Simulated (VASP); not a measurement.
# VASP on YNiI: levels and jobs varied, part 5 of 6

How do the results for YNiI move with the method? The cell is invented: other elements were put on sites of a known structure type. It may not be a known or stable phase.

VASP 6.6.1, plane waves and PAW; the level of theory is named at each step.

So far, pressure (GPa): step 2 (rough relaxation of the start cell, PBE) -0.0751; step 3 (second relaxation, PBE) -0.147; step 4 (reference run, PBE) -0.0516; step 6 (relaxing cell and atoms (LDA + U, atoms displaced, through ASE)) 0.0179.

## (7) Full relaxation (PBE + U, through ASE) (continued)

Level of this step: PBE, DFT+U (Ni d 8 eV, Y d 5 eV), spin-polarised from a ferromagnetic start (one magnetic atom a cell); plane waves and PAW (Y_sv, Ni, I); invented cell (VASP).

The steps of the relaxation:

| step | energy less that of the first step (eV) | largest force (eV/Å) | pressure (GPa) | volume (Å³) |
| --- | --- | --- | --- | --- |
| 1 | 0.0000 | 0.0000 | 2.39 | 64.30 |
| 2 | -0.0238 | 0.0000 | -0.65 | 67.32 |
| 3 | -0.0239 | 0.0000 | -0.44 | 67.08 |
| 4 | -0.0327 | 0.0000 | -0.14 | 66.94 |
| 5 | -0.0507 | 0.0000 | 0.54 | 66.46 |
| 6 | -0.0436 | 0.0000 | 2.40 | 65.24 |
| 7 | -0.0570 | 0.0000 | 1.02 | 65.98 |
| 8 | -0.0613 | 0.0000 | 0.26 | 66.83 |
| 9 | -0.0616 | 0.0000 | 0.04 | 67.13 |

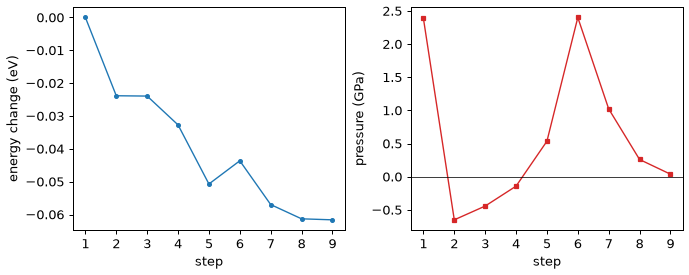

Energy and pressure along the relaxation.

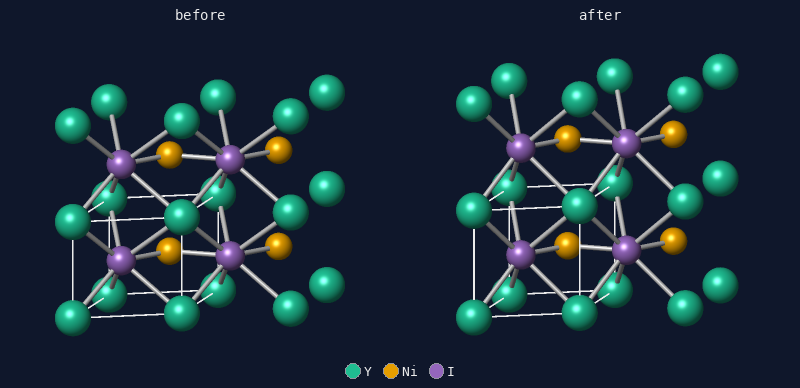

Before and after, at one scale. Bonds to atoms that aren't drawn are left out.

| conventional cell, symmetrised | before | after | change |
| --- | --- | --- | --- |
| a (Å) | 4.370 | 4.238 | -3.0 % |
| b (Å) | 4.370 | 4.238 | -3.0 % |
| c (Å) | 3.888 | 4.316 | +11.0 % |
| volume (Å³/atom) | 21.43 | 22.38 | +4.4 % |

The relaxed structure:

```cif
data_structure
_symmetry_space_group_name_H-M 'P 1'
_symmetry_Int_Tables_number 1
_cell_length_a 4.2380
_cell_length_b 4.2380
_cell_length_c 4.3158
_cell_angle_alpha 90.000
_cell_angle_beta 90.000
_cell_angle_gamma 120.000
_cell_volume 67.13
loop_
_atom_site_label
_atom_site_type_symbol
_atom_site_fract_x
_atom_site_fract_y
_atom_site_fract_z
_atom_site_occupancy
Y1 Y 0.00000 0.00000 0.00000 1
Ni2 Ni 0.33333 0.66667 0.50000 1
I3 I 0.66667 0.33333 0.50000 1
```

This step gave:

| Property | Result |
| --- | --- |
| irreducible k-points | 15 |
| symmetry operations | 12 |
| free energy (TOTEN) | -7.947 eV |
| energy at zero smearing | -7.946 eV |
| Fermi energy | 8.059 eV |
| pressure | 0.03861 GPa |
| metallic | yes |
| SCF cycles over all ionic steps | 91 |

It ends with forces that vanish by symmetry and a pressure of 0.04 GPa.

## (8) A single point (BEEF-vdW, atoms displaced)

This step: BEEF-vdW, spin-polarised from a ferromagnetic start (one magnetic atom a cell); plane waves and PAW (Y_sv, Ni_pv, I); invented cell (VASP 6.6.1).

A single point gives energy, forces and stress at these settings. BEEF-vdW is fitted to surface and molecular data. LUSE_VDW switches on a nonlocal correlation term for dispersion.

Input file INCAR:

```
SYSTEM = YNiI
PREC = Accurate
ENCUT = 480
EDIFF = 1E-06
NELM = 100
ISMEAR = 0
SIGMA = 0.1
LREAL = .FALSE.
ALGO = Normal
GGA = BF
LUSE_VDW = .TRUE.
ZAB_VDW = -1.8867
LASPH = .TRUE.
NBANDS = 24
ISPIN = 2
MAGMOM = 0 1 0
LMAXMIX = 4
LORBIT = 11
LWAVE = .FALSE.
LCHARG = .FALSE.
ISIF = 2
```

Input file POSCAR:

```
YNiI
1.0
    4.3699115566      0.0000000000      0.0000000000
   -2.1849557783      3.7844544223      0.0000000000
    0.0000000000      0.0000000000      3.8882143410
Y Ni I
1 1 1
Direct
    0.0004360000     -0.0075410000      0.0110720000
    0.3349350000      0.6584020000      0.4887480000
    0.6801560000      0.3303180000      0.5034150000
```

Input file KPOINTS:

```
Automatic mesh
0
Gamma
5 5 5
0 0 0
```

Potentials, in the order of the species: Y_sv, Ni_pv and I (PBE family, release 64).

Launch:

```sh
$ mpirun -np 1 vasp_std
```

What it wrote:

```text
[banner, memory and clock lines left out]
running    1 mpi-ranks, on    1 nodes
 distrk:  each k-point on    1 cores,    1 groups
 distr:  one band on    1 cores,    1 groups

 POSCAR found type information on POSCAR Y NiI
 POSCAR found :  3 types and       3 ions

     **************************************************************************
     Initializing libbeef V0.1.3 with the BEEF-vdW functional.
     **************************************************************************

|                                                                             |
|               ----> ADVICE to this user running VASP <----                  |
|                                                                             |
|     You have switched on vdW-DFT.                                           |
|     This routine was written and supplied by Jiri Klimes. We recommend      |
|     that you carefully read and cite the following publications:            |
|       J. Klimes, D.R. Bowler, A. Michelides                                 |
|          J. Phys.: Cond Matt. 22 022201 (2010)                              |
|       J. Klimes, D.R. Bowler, A. Michelides                                 |
|          Phys. Rev. B. 83, 195131 (2011)                                    |
|     and references therein.                                                 |
|                                                                             |

 [... a notice as in an earlier step ...]

 LDA part: xc-table for (Slater+PW92), standard interpolation
 POSCAR, INCAR and KPOINTS ok, starting setup
 FFT: planning ... GRIDC
 FFT: planning ... GRID_SOFT
 FFT: planning ... GRID
 WAVECAR not read
 entering main loop
       N       E                     dE             d eps       ncg     rms          rms(c)
DAV:   1     0.242529846807E+03    0.24253E+03   -0.19142E+04  7008   0.137E+03
DAV:   2     0.454402776846E+01   -0.23799E+03   -0.22662E+03  6848   0.374E+02
DAV:   3    -0.547677997080E+01   -0.10021E+02   -0.98625E+01  7952   0.742E+01
DAV:   4    -0.594127346990E+01   -0.46449E+00   -0.46342E+00  8544   0.139E+01
DAV:   5    -0.594591872535E+01   -0.46453E-02   -0.46435E-02  8000   0.131E+00    0.251E+01
DAV:   6    -0.585958252166E+01    0.86336E-01   -0.15246E+00  8256   0.111E+01    0.172E+01
DAV:   7    -0.660202901024E+01   -0.74245E+00   -0.80334E+00  6768   0.326E+01    0.139E+01
DAV:   8    -0.560454140931E+01    0.99749E+00   -0.21504E+00  7208   0.208E+01    0.287E+00
DAV:   9    -0.561345797827E+01   -0.89166E-02   -0.25725E-01  7792   0.360E+00    0.196E+00
DAV:  10    -0.561260426065E+01    0.85372E-03   -0.78184E-03  7240   0.617E-01    0.118E+00
DAV:  11    -0.561161897551E+01    0.98529E-03   -0.99631E-03  8136   0.885E-01    0.466E-01
DAV:  12    -0.561138621099E+01    0.23276E-03   -0.11366E-03  8064   0.343E-01    0.167E-01
DAV:  13    -0.561132986186E+01    0.56349E-04   -0.13941E-04  8264   0.807E-02    0.582E-02
DAV:  14    -0.561133537533E+01   -0.55135E-05   -0.21911E-05  7056   0.487E-02    0.328E-02
DAV:  15    -0.561133218625E+01    0.31891E-05   -0.10534E-05  7288   0.346E-02    0.139E-02
DAV:  16    -0.561133211226E+01    0.73989E-07   -0.91741E-07  3512   0.661E-03
   1 F= -.56113321E+01 E0= -.56099063E+01  d E =-.285154E-02  mag=    -0.0000
```

Run time: 98 s. Hardware: 1 MPI rank of Intel Xeon 6975P-C (Granite Rapids), shared host; peak memory 0.5 GiB.

Parts of OUTCAR (step 8):

```text
   k-points           NKPTS =     63   k-points in BZ     NKDIM =     63   number of bands    NBANDS=     24

   ENCUT  =  480.0 eV  35.28 Ry    5.94 a.u.   7.81  7.81  6.95*2*pi/ulx,y,z

   NELECT =      34.0000    total number of electrons

 E-fermi :   7.7535

 spin component 1
 k-point     1 :       0.0000    0.0000    0.0000
  band No.  band energies     occupation
    ...
     13       5.7290      1.00000
     14       5.7544      1.00000
     15       5.7807      1.00000
     16       6.2469      1.00000
     17       6.2903      1.00000
     18       7.7769      0.37005
     19       9.4224      0.00000
     20       9.6069      0.00000
     21       9.7144      0.00000
     22       9.7274      0.00000
    ...

 k-point     2 :       0.2000    0.0000    0.0000
  band No.  band energies     occupation
    ...
     13       5.6796      1.00000
     14       5.7213      1.00000
     15       5.8496      1.00000
     16       6.0526      1.00000
     17       6.7033      1.00000
     18       8.1394      0.00000
     19       9.0079      0.00000
     20       9.3429      0.00000
     21       9.6255      0.00000
     22      10.0493      0.00000
    ...

Total vdW correction in eV:      5.3312488

  Total        0.6131822      0.4882413     -0.1476777      0.1187696     -0.0113029     -0.0330446
  in kB       15.2782640     12.1651918     -3.6795887      2.9593055     -0.2816262     -0.8233505
  external PRESSURE =       7.9212890 kB  Pullay stress =       0.0000000 kB

 POSITION                                       TOTAL-FORCE (eV/Angst)
 -----------------------------------------------------------------------------------
     -2.16657      3.75592      0.04305         0.139935      0.043945     -0.129788
      0.02506      2.49169      1.90036         0.209011      0.109880     -0.001747
      2.25049      1.25007      1.95739        -0.348946     -0.153825      0.131535
 -----------------------------------------------------------------------------------
    total drift:                               -0.002474     -0.000638      0.002623

  FREE ENERGIE OF THE ION-ELECTRON SYSTEM (eV)
  ---------------------------------------------------
  free  energy   TOTEN  =        -5.6113321123 eV

  energy  without entropy=       -5.6084805731  energy(sigma->0) =       -5.60990634

Total vdW correction in eV:      5.3312636

 magnetization (x)
# of ion       s       p       d       f       tot
--------------------------------------------------
    1        0.000   0.000  -0.000   0.000  -0.000
    2        0.000   0.000  -0.000   0.000  -0.000
    3        0.000   0.000   0.000   0.000   0.000
--------------------------------------------------
tot          0.000   0.000  -0.000   0.000   0.000

[... 2 parts as in an earlier step ...]

[... 18 further parts left out ...]
```

The gap is under twice the smearing width, so the edge states are partly filled and the run can't tell a small gap from a semimetal. The PAW data sets were made with PBE, which is usual practice but a small mismatch for other functionals.

Numbers from this step:

```yaml
scf_cycles: 16
electrons: 34
bands: 24
irreducible_k_points: 63
symmetry_operations: 1
free_energy_toten: -5.611 eV
energy_at_zero_smearing: -5.610 eV
fermi_energy: 7.753 eV
pressure: 0.7921 GPa
metallic: no
valence_top_at_k: 0.2, 0.2, 0.2
conduction_bottom_at_k: 0, 0, 0
least_direct_gap_at_k: 0, 0, 0.4
gap_on_the_k_mesh: 0.1272 eV
least_direct_gap_on_the_k_mesh: 0.2135 eV
```

Force by atom:

| atom | x (eV/Å) | y (eV/Å) | z (eV/Å) | size |
| --- | --- | --- | --- | --- |
| Y1 | 0.140 | 0.044 | -0.130 | 0.196 |
| Ni2 | 0.209 | 0.110 | -0.002 | 0.236 |
| I3 | -0.349 | -0.154 | 0.132 | 0.403 |

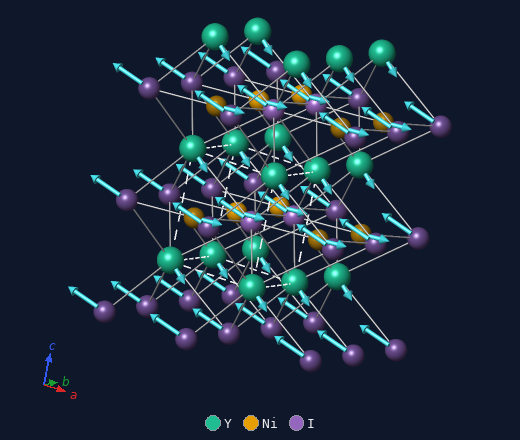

Force as arrows, the longest 0.403 eV/Å. 1×2×2 cells are drawn. Some periodic images of atoms are drawn too.

At these settings, which differ from those of the relaxation, the cell is under a pressure of 0.8 GPa.

## (9) Relaxation driven by ASE (revPBE + D2, atoms displaced)

This step: revPBE with D2, spin-polarised from a ferromagnetic start (one magnetic atom a cell); plane waves and PAW (Y_sv, Ni, I); invented cell (VASP 6.6.1).

Here ASE drives the relaxation and calls VASP for forces and stress at each step. revPBE by itself binds more weakly than PBE and expands cells; dispersion terms fitted to it are the larger for that. D2 adds a pairwise C6 term with fixed coefficients.

Input file run.py:

```python
import numpy as np
from ase.calculators.vasp import Vasp
from ase import Atoms
from ase.optimize import BFGS
from ase.filters import FrechetCellFilter

atoms = Atoms(['Y', 'Ni', 'I'],
              cell=[[4.36991156, 0.0, 0.0], [-2.18495578, 3.78445442, 0.0], [0.0, 0.0, 3.88821434]],
              scaled_positions=[[0.000412, -0.003539, -0.001718], [0.333395, 0.664121, 0.500271], [0.670137, 0.332428, 0.50161]],
              pbc=True)

calc = Vasp(
    xc='revpbe',
    pp='PBE',
    prec='Accurate',
    encut=400,
    ediff=1e-06,
    nelm=100,
    ismear=-1,
    sigma=0.02,
    lreal=False,
    algo='Normal',
    ivdw=10,
    nbands=21,
    ispin=2,
    lmaxmix=4,
    lorbit=11,
    lwave=False,
    lcharg=False,
    isif=2,
    pp_version='64',
    setups={'Y': '_sv', 'Ni': '', 'I': ''},
    kpts=(5, 5, 5),
    gamma=True,
    txt='vasp.out',
    magmom=[0.0, 1.0, 0.0],
)
atoms.calc = calc

BFGS(FrechetCellFilter(atoms)).run(fmax=0.02, steps=30)
print("cell (A, degrees):", np.round(atoms.cell.cellpar(), 4))
print("volume (A^3):", round(atoms.get_volume(), 4))
print("energy (eV):", round(atoms.get_potential_energy(), 6))
print("Fermi level (eV):", round(calc.get_fermi_level(), 4))
print("forces (eV/A):")
print(np.round(atoms.get_forces(), 4))
print("stress (GPa, Voigt, tension positive):", np.round(atoms.get_stress() * 160.21766, 3))
print("magnetic moment (muB):", round(atoms.get_magnetic_moment(), 3))
```

PAW data sets: Y_sv, Ni and I (PBE family, release 64).

Launch:

```sh
$ export ASE_VASP_COMMAND="mpirun -np 1 vasp_std"
$ python run.py
```

What it wrote:

```text
Step     Time          Energy          fmax
BFGS:    0 --:--:--      -15.348938        0.102909
BFGS:    1 --:--:--      -15.349223        0.086520
BFGS:    2 --:--:--      -15.349965        0.015221
cell (A, degrees): [  4.3663   4.3632   3.8852  89.9994  89.999  119.9897]
volume (A^3): 64.107
energy (eV): -15.349802
Fermi level (eV): 8.3078
forces (eV/A):
[[ 0.0005  0.009   0.0117]
 [-0.01   -0.0114 -0.0015]
 [ 0.0096  0.0024 -0.0102]]
stress (GPa, Voigt, tension positive): [ 0.059  0.058 -0.028  0.001  0.001  0.012]
magnetic moment (muB): 0.0
```

Run time: 2.7 min. Hardware: 1 MPI rank; peak memory 0.25 GiB.

ASE turned this into the INCAR:

```
ENCUT = 400.000000
SIGMA = 0.020000
EDIFF = 1.00e-06
ALGO = Normal
GGA = RE
PREC = Accurate
ISIF = 2
ISMEAR = -1
ISPIN = 2
LMAXMIX = 4
LORBIT = 11
NBANDS = 21
NELM = 100
IVDW = 10
MAGMOM = 1*0.0000 1*1.0000 1*0.0000
LCHARG = .FALSE.
LWAVE = .FALSE.
LREAL = .FALSE.
```

ASE turned this into the KPOINTS:

```
KPOINTS created by Atomic Simulation Environment
0
Gamma
5 5 5
0 0 0
```

(Part 5 of 6 ends here.)

[Lines on the potential files, build, host, timing and source positions are cut from VASP's logs without a mark.]

[Logs are printed without paths, hosts, clocks, repeated set-up lines and the standing remarks that a program may print on its own settings, such as how far it seeks lower states.]

[Hosts, paths, dates, database ids (printed as entryN), source tags and the programs' standing remarks are cut or masked in the printed files.]

[A measured line is paired with the nearest computed mode of its activity, which favours agreement.]

[In band tables of VASP the shares of atoms and orbitals are scaled to a sum of 1 inside the atoms' spheres.]
